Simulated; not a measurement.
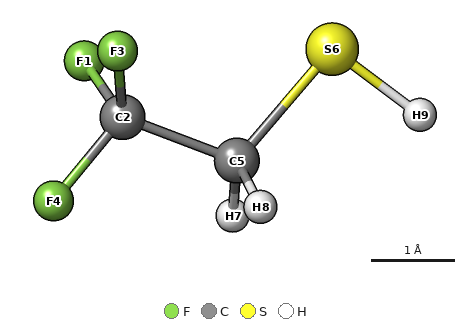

The structure as given in the input (ball-and-stick view, seen at a tilt; atoms are numbered from 1 in the order of the input). Bond lengths as drawn: C–C 1.51 Å, C–F 1.34 Å, C–H 1.09 Å, C–S 1.81 Å and H–S 1.34 Å.

# Run report: C2H3F3S, molecular dynamics (part 1 of 2)

- system: C2H3F3S
- method: RKS r2SCAN/6-31G*

The geometry comes from this level: PBE0-D4/def2-TZVP. Figures and captions count atoms from 1; the log counts them from 0 in places.

Input file:
```yaml
crystal:
  periodic: [false, false, false]
  atoms:
    - {symbol: F, position_ang: [0.194558, -1.832421, 0.561913]}
    - {symbol: C, position_ang: [0.579359, -0.853535, -0.261705]}
    - {symbol: F, position_ang: [1.848112, -0.556479, 0.031658]}
    - {symbol: F, position_ang: [0.560562, -1.346913, -1.507889]}
    - {symbol: C, position_ang: [-0.324500, 0.351403, -0.178062]}
    - {symbol: S, position_ang: [-0.326901, 1.039072, 1.498976]}
    - {symbol: H, position_ang: [-1.323903, 0.026084, -0.467034]}
    - {symbol: H, position_ang: [0.044720, 1.082478, -0.897219]}
    - {symbol: H, position_ang: [-1.163506, 2.044112, 1.202260]}
basis:
  gaussian: {orbitals: "6-31G*"}
hamiltonian: {xc: {name: r2SCAN}}
md: {timestep: 1 fs, n_steps: 30, ensemble: nvt_langevin, temperature: 500, initial_velocities: maxwell_boltzmann, friction: 0.01, seed: 315}
```

Run as:
```bash
dft run in.yaml --threads 4 --pin off --events-out ev --progress --plain --max-ram 10444MiB
```

What the program printed:
```
Functional definition: r2SCAN
  name "r2SCAN"
  cite "Furness, Kaplan, Ning, Perdew & Sun, J. Phys. Chem. Lett. 11, 8208 (2020) doi:10.1021/acs.jpclett.0c02405"
  cite "Furness, Kaplan, Ning, Perdew & Sun, J. Phys. Chem. Lett. 11, 9248 (2020) doi:10.1021/acs.jpclett.0c03077"
  parent r2scan
  parameter k0 = 0.174
  parameter k1 = 0.065
  parameter a1 = 4.9479
  exchange = r2scan_x(k0 = k0, k1 = k1, a1 = a1)
  correlation = r2scan_c
1056 factors; their error is unknown
mean field evaluation 1: about -21099.7292 eV, gradient 4.4e1 eV
mean field evaluation 2: about -21097.2348 eV, gradient 5.7e1 eV
mean field evaluation 4: about -21103.0978 eV, gradient 1.4e0 eV
mean field evaluation 8: about -21103.1104 eV, gradient 5.4e-2 eV
mean field evaluation 16: about -21103.0270 eV, gradient 2.3e-4 eV
mean field -21103.02704046 eV, -775.5219395913 hartree, gradient 7.7e-6 eV, S^2 0.000000; 0 other end points of the search recorded, 0 dependent functions left out
the calculation of the forces begins
reference -21103.02704617 eV, -775.5219398014 hartree; 29, 29 occupied and 71, 71 virtual orbitals, 1056 factors
md step     0: t =     0.00 fs  T =   444.4 K  F+E_penalty+E_count = -21103.02704046 eV  E_kin = 0.517040 eV  (28 SCF iters)
these checks for a lower state are left out or cut short: starts, cluster_reference, orbital_swaps, neighbouring_geometries, increment
1056 factors; their error is unknown
mean field -21102.97210339 eV, -775.5199206915 hartree, gradient 2.1e-5 eV, S^2 0.000000; 0 other end points of the search recorded, 0 dependent functions left out
the calculation of the forces begins
reference -21102.97210909 eV, -775.5199209007 hartree; 29, 29 occupied and 71, 71 virtual orbitals, 1056 factors
md step     1: t =     1.00 fs  T =   421.8 K  F+E_penalty+E_count = -21102.97210339 eV  E_kin = 0.490667 eV  (29 SCF iters)
[... from here on the SCF iterations and repeated set-up lines of each step are left out, up to the last step ...]
md step     2: t =     2.00 fs  T =   352.2 K  F+E_penalty+E_count = -21102.89804548 eV  E_kin = 0.409768 eV  (29 SCF iters)
md step     3: t =     3.00 fs  T =   322.9 K  F+E_penalty+E_count = -21102.87839159 eV  E_kin = 0.375623 eV  (29 SCF iters)
md step     4: t =     4.00 fs  T =   382.6 K  F+E_penalty+E_count = -21102.88612521 eV  E_kin = 0.445149 eV  (29 SCF iters)
md step     5: t =     5.00 fs  T =   387.5 K  F+E_penalty+E_count = -21102.85590440 eV  E_kin = 0.450794 eV  (30 SCF iters)
md step     6: t =     6.00 fs  T =   333.3 K  F+E_penalty+E_count = -21102.79055820 eV  E_kin = 0.387798 eV  (29 SCF iters)
md step     7: t =     7.00 fs  T =   268.7 K  F+E_penalty+E_count = -21102.73782441 eV  E_kin = 0.312608 eV  (30 SCF iters)
md step     8: t =     8.00 fs  T =   291.1 K  F+E_penalty+E_count = -21102.72990458 eV  E_kin = 0.338642 eV  (30 SCF iters)
md step     9: t =     9.00 fs  T =   309.4 K  F+E_penalty+E_count = -21102.75717495 eV  E_kin = 0.359880 eV  (29 SCF iters)
md step    10: t =    10.00 fs  T =   333.6 K  F+E_penalty+E_count = -21102.78362085 eV  E_kin = 0.388033 eV  (30 SCF iters)
md step    11: t =    11.00 fs  T =   331.2 K  F+E_penalty+E_count = -21102.76724395 eV  E_kin = 0.385350 eV  (29 SCF iters)
md step    12: t =    12.00 fs  T =   276.6 K  F+E_penalty+E_count = -21102.72128768 eV  E_kin = 0.321742 eV  (30 SCF iters)
md step    13: t =    13.00 fs  T =   272.0 K  F+E_penalty+E_count = -21102.70281105 eV  E_kin = 0.316379 eV  (29 SCF iters)
md step    14: t =    14.00 fs  T =   306.9 K  F+E_penalty+E_count = -21102.71726782 eV  E_kin = 0.357085 eV  (30 SCF iters)
md step    15: t =    15.00 fs  T =   275.1 K  F+E_penalty+E_count = -21102.71522704 eV  E_kin = 0.320001 eV  (29 SCF iters)
md step    16: t =    16.00 fs  T =   290.5 K  F+E_penalty+E_count = -21102.69001834 eV  E_kin = 0.337961 eV  (30 SCF iters)
md step    17: t =    17.00 fs  T =   255.5 K  F+E_penalty+E_count = -21102.65188585 eV  E_kin = 0.297183 eV  (30 SCF iters)
md step    18: t =    18.00 fs  T =   249.6 K  F+E_penalty+E_count = -21102.62405469 eV  E_kin = 0.290337 eV  (30 SCF iters)
md step    19: t =    19.00 fs  T =   261.6 K  F+E_penalty+E_count = -21102.62518368 eV  E_kin = 0.304321 eV  (48 SCF iters)
md step    20: t =    20.00 fs  T =   264.5 K  F+E_penalty+E_count = -21102.65104067 eV  E_kin = 0.307686 eV  (30 SCF iters)
md step    21: t =    21.00 fs  T =   288.5 K  F+E_penalty+E_count = -21102.66821453 eV  E_kin = 0.335571 eV  (31 SCF iters)
md step    22: t =    22.00 fs  T =   256.8 K  F+E_penalty+E_count = -21102.67232525 eV  E_kin = 0.298763 eV  (29 SCF iters)
md step    23: t =    23.00 fs  T =   304.7 K  F+E_penalty+E_count = -21102.68869948 eV  E_kin = 0.354478 eV  (30 SCF iters)
md step    24: t =    24.00 fs  T =   353.9 K  F+E_penalty+E_count = -21102.73180832 eV  E_kin = 0.411750 eV  (30 SCF iters)
md step    25: t =    25.00 fs  T =   375.3 K  F+E_penalty+E_count = -21102.75983139 eV  E_kin = 0.436555 eV  (30 SCF iters)
md step    26: t =    26.00 fs  T =   407.0 K  F+E_penalty+E_count = -21102.73637643 eV  E_kin = 0.473470 eV  (29 SCF iters)
md step    27: t =    27.00 fs  T =   376.1 K  F+E_penalty+E_count = -21102.69583911 eV  E_kin = 0.437558 eV  (30 SCF iters)
md step    28: t =    28.00 fs  T =   369.6 K  F+E_penalty+E_count = -21102.68530972 eV  E_kin = 0.430028 eV  (29 SCF iters)
md step    29: t =    29.00 fs  T =   409.3 K  F+E_penalty+E_count = -21102.71027189 eV  E_kin = 0.476167 eV  (30 SCF iters)
these checks for a lower state are left out or cut short: starts, cluster_reference, orbital_swaps, neighbouring_geometries, increment
1056 factors; their error is unknown
mean field -21102.72935579 eV, -775.5109998816 hartree, gradient 2.2e-5 eV, S^2 0.000000; 0 other end points of the search recorded, 0 dependent functions left out
the calculation of the forces begins
reference -21102.72936152 eV, -775.5110000923 hartree; 29, 29 occupied and 71, 71 virtual orbitals, 1056 factors
1056 factors; their error is unknown
mean field evaluation 256: about -21102.8068 eV, gradient 2.2e-4 eV
mean field -21102.72935579 eV, -775.5109998816 hartree, gradient 2.1e-5 eV, S^2 0.000000; 1 other end points of the search recorded, 0 dependent functions left out
the calculation of the forces begins
reference -21102.72936152 eV, -775.5110000923 hartree; 29, 29 occupied and 71, 71 virtual orbitals, 1056 factors
md step    30: t =    30.00 fs  T =   433.1 K  F+E_penalty+E_count = -21102.72935579 eV  E_kin = 0.503879 eV  (48 SCF iters)
```

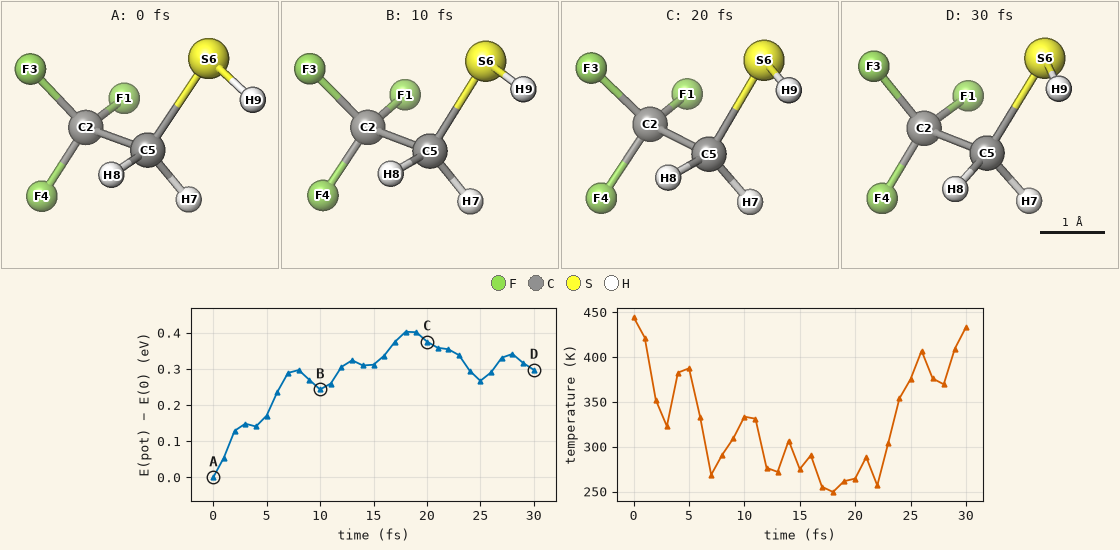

Frames of the molecular dynamics (ball-and-stick, seen at a tilt) above the curves, on which the letters mark them. The trajectory kept here has 31 frames over 30 fs. The temperature starts at 444 K, ranges from 250 to 444 K and averages 323 K over the second half. The potential energy ends 0.298 eV above its first value. After an unweighted best fit of the last frame on the first, the root-mean-square displacement is 0.20 Å, and H9 has moved furthest (0.41 Å).

```
Total energy: -21102.72936152 eV, -775.5110000923 hartree
Atom 0 at     0.178017    -1.855102     0.569651 Å, force     0.535059     0.659814    -1.549467 eV/Å
Atom 1 at     0.558413    -0.868078    -0.356314 Å, force    -1.058850     0.664987     1.767365 eV/Å
Atom 2 at     1.803606    -0.510697    -0.029764 Å, force     0.376997    -0.510834    -0.584605 eV/Å
Atom 3 at     0.456301    -1.274230    -1.612519 Å, force     0.689455    -1.312078    -0.512106 eV/Å
Atom 4 at    -0.391775     0.286005    -0.235760 Å, force    -0.785975     0.829565    -0.676516 eV/Å
Atom 5 at    -0.255118     0.956443     1.461327 Å, force    -0.516331     1.295065    -0.554356 eV/Å
Atom 6 at    -1.403965    -0.112870    -0.441690 Å, force     0.272375     0.064593     0.271510 eV/Å
Atom 7 at    -0.224146     1.051740    -1.073007 Å, force     0.251591    -0.898603     1.334223 eV/Å
Atom 8 at    -0.597803     2.236526     1.053819 Å, force     0.235677    -0.792510     0.503954 eV/Å
Dipole moment:    -0.232403     0.341457    -0.353231 e Å
```

Trajectory as extended XYZ (Å, eV, eV/Å), 31 frames, from step=0 to step=30:
```
9
Properties=species:S:1:pos:R:3:forces:R:3 step=0 time_fs=0.0 energy=-21103.02704 temperature=444.4
F     0.1946   -1.8324    0.5619   -0.2328  -0.3686   0.4004
C     0.5794   -0.8535   -0.2617   -0.1073   0.1533   0.0322
F     1.8481   -0.5565    0.0317    0.5267   0.2183   0.1551
F     0.5606   -1.3469   -1.5079   -0.0719  -0.1441  -0.5700
C    -0.3245    0.3514   -0.1781   -0.0155  -0.0503  -0.1742
S    -0.3269    1.0391    1.4990    0.1249  -0.0121   0.3886
H    -1.3239    0.0261   -0.4670   -0.1442  -0.0347  -0.0733
H     0.0447    1.0825   -0.8972    0.0309   0.0999  -0.1290
H    -1.1635    2.0441    1.2023   -0.1107   0.1383  -0.0298
9
Properties=species:S:1:pos:R:3:forces:R:3 step=1 time_fs=1.0 energy=-21102.97210 temperature=421.8
F     0.1976   -1.8324    0.5671   -0.2546  -0.3932   0.3142
C     0.5765   -0.8569   -0.2653   -0.0780   0.4627   0.5172
F     1.8480   -0.5588    0.0293    0.4767   0.2394   0.1476
F     0.5584   -1.3355   -1.5026   -0.1104  -0.4162  -1.0026
C    -0.3276    0.3511   -0.1751   -0.3183  -0.8252   0.5229
S    -0.3261    1.0359    1.4923    0.4764  -0.3762   0.7669
H    -1.3250    0.0471   -0.4701   -0.3515  -0.2403  -0.0708
H     0.0178    1.0625   -0.8723    0.5949   1.0101  -1.0058
H    -1.1283    2.0489    1.2120   -0.4351   0.5390  -0.1897
9
Properties=species:S:1:pos:R:3:forces:R:3 step=2 time_fs=2.0 energy=-21102.89805 temperature=352.2
F     0.2008   -1.8323    0.5725   -0.2848  -0.4220   0.2197
C     0.5724   -0.8605   -0.2687    0.0414   0.7799   0.9923
F     1.8484   -0.5609    0.0268    0.3727   0.2485   0.1319
F     0.5564   -1.3240   -1.4987   -0.1572  -0.6877  -1.4141
C    -0.3308    0.3504   -0.1722   -0.6022  -1.2986   0.8816
S    -0.3253    1.0329    1.4855    0.6584  -0.5637   1.0942
H    -1.3312    0.0659   -0.4728   -0.3894  -0.3680  -0.0520
H     0.0011    1.0536   -0.8558    0.9480   1.5594  -1.5611
H    -1.0971    2.0616    1.2199   -0.5869   0.7522  -0.2926
9
Properties=species:S:1:pos:R:3:forces:R:3 step=3 time_fs=3.0 energy=-21102.87839 temperature=322.9
F     0.2044   -1.8329    0.5784   -0.3137  -0.4353   0.1197
C     0.5681   -0.8637   -0.2713    0.2162   1.0286   1.4305
F     1.8493   -0.5630    0.0249    0.2446   0.2558   0.1145
F     0.5545   -1.3133   -1.4952   -0.2031  -0.9369  -1.7902
C    -0.3345    0.3476   -0.1685   -0.7202  -1.0364   0.4873
S    -0.3241    1.0294    1.4791    0.6150  -0.4710   1.3545
H    -1.3427    0.0784   -0.4758   -0.2186  -0.4031   0.0008
H    -0.0045    1.0614   -0.8519    0.8993   1.3223  -1.3988
H    -1.0750    2.0804    1.2260   -0.5195   0.6761  -0.3183
9
Properties=species:S:1:pos:R:3:forces:R:3 step=4 time_fs=4.0 energy=-21102.88613 temperature=382.6
F     0.2082   -1.8343    0.5849   -0.3422  -0.4190   0.0073
C     0.5633   -0.8663   -0.2728    0.4276   1.2057   1.7974
F     1.8502   -0.5654    0.0230    0.1131   0.2646   0.1039
F     0.5523   -1.3033   -1.4922   -0.2530  -1.1549  -2.1007
C    -0.3385    0.3442   -0.1641   -0.7720  -0.2828  -0.4689
S    -0.3223    1.0252    1.4730    0.3909  -0.1140   1.5451
H    -1.3589    0.0838   -0.4811    0.1471  -0.3536   0.1080
H    -0.0034    1.0807   -0.8621    0.5689   0.5137  -0.7110
H    -1.0581    2.1062    1.2303   -0.2804   0.3403  -0.2812
9
Properties=species:S:1:pos:R:3:forces:R:3 step=5 time_fs=5.0 energy=-21102.85590 temperature=387.5
F     0.2120   -1.8368    0.5917   -0.3635  -0.3703  -0.1181
C     0.5582   -0.8685   -0.2729    0.6563   1.3139   2.0405
F     1.8515   -0.5680    0.0204   -0.0396   0.2698   0.1034
F     0.5497   -1.2936   -1.4908   -0.3063  -1.3290  -2.2986
C    -0.3431    0.3414   -0.1602   -0.7965   0.4870  -1.4588
S    -0.3204    1.0203    1.4670    0.1289   0.3475   1.7158
H    -1.3770    0.0863   -0.4848    0.5431  -0.2771   0.2045
H     0.0030    1.1034   -0.8796    0.1831  -0.3585   0.0380
H    -1.0412    2.1356    1.2335   -0.0056  -0.0834  -0.2267
9
Properties=species:S:1:pos:R:3:forces:R:3 step=6 time_fs=6.0 energy=-21102.79056 temperature=333.3
F     0.2151   -1.8396    0.5984   -0.3721  -0.3008  -0.2479
C     0.5536   -0.8701   -0.2719    0.8267   1.3718   2.1459
F     1.8526   -0.5704    0.0174   -0.1772   0.2735   0.1137
F     0.5466   -1.2845   -1.4908   -0.3514  -1.4553  -2.3732
C    -0.3487    0.3398   -0.1582   -0.6901   0.9972  -2.1287
S    -0.3179    1.0149    1.4611   -0.1020   0.8037   1.8703
H    -1.3907    0.0875   -0.4850    0.7632  -0.2252   0.2293
H     0.0124    1.1213   -0.8962   -0.1290  -0.9779   0.5679
H    -1.0254    2.1634    1.2375    0.2318  -0.4870  -0.1772
9
Properties=species:S:1:pos:R:3:forces:R:3 step=7 time_fs=7.0 energy=-21102.73782 temperature=268.7
F     0.2179   -1.8422    0.6043   -0.3756  -0.2245  -0.3653
C     0.5499   -0.8709   -0.2698    0.9346   1.3655   2.0992
F     1.8531   -0.5724    0.0142   -0.2738   0.2814   0.1333
F     0.5435   -1.2765   -1.4925   -0.3870  -1.5209  -2.3109
C    -0.3545    0.3397   -0.1585   -0.4764   1.1568  -2.3875
S    -0.3149    1.0095    1.4559   -0.2829   1.1955   1.9922
H    -1.3966    0.0849   -0.4825    0.7755  -0.1895   0.1866
H     0.0224    1.1271   -0.9062   -0.3244  -1.2395   0.7970
H    -1.0084    2.1888    1.2435    0.4100  -0.8248  -0.1446
9
Properties=species:S:1:pos:R:3:forces:R:3 step=8 time_fs=8.0 energy=-21102.72991 temperature=291.1
F     0.2200   -1.8451    0.6092   -0.3716  -0.1431  -0.4641
C     0.5474   -0.8704   -0.2656    0.9813   1.2618   1.8447
F     1.8529   -0.5745    0.0109   -0.3271   0.3001   0.1729
F     0.5411   -1.2691   -1.4962   -0.4200  -1.5115  -2.0732
C    -0.3606    0.3407   -0.1605   -0.1354   1.0174  -2.2818
S    -0.3118    1.0043    1.4513   -0.3804   1.4624   2.1064
H    -1.3942    0.0790   -0.4764    0.5546  -0.1918   0.0749
H     0.0300    1.1178   -0.9079   -0.3975  -1.1690   0.7556
H    -0.9867    2.2088    1.2496    0.4960  -1.0262  -0.1354
9
Properties=species:S:1:pos:R:3:forces:R:3 step=9 time_fs=9.0 energy=-21102.75717 temperature=309.4
F     0.2213   -1.8475    0.6130   -0.3638  -0.0933  -0.5204
C     0.5454   -0.8696   -0.2591    0.9603   1.1433   1.3867
F     1.8518   -0.5760    0.0075   -0.3408   0.3216   0.2353
F     0.5391   -1.2618   -1.5015   -0.4484  -1.4525  -1.6978
C    -0.3681    0.3422   -0.1638    0.3254   0.6380  -1.8564
S    -0.3086    1.0001    1.4472   -0.3894   1.5455   2.1976
H    -1.3864    0.0708   -0.4696    0.1351  -0.2349  -0.0789
H     0.0340    1.0966   -0.9021   -0.3532  -0.8310   0.4800
H    -0.9604    2.2189    1.2544    0.4747  -1.0367  -0.1461
```

Timing: the run behind this (9 atoms in its input) took 45 s (wall time) on 4 threads of AMD EPYC 7B13. The host was shared, and the program was a development build.
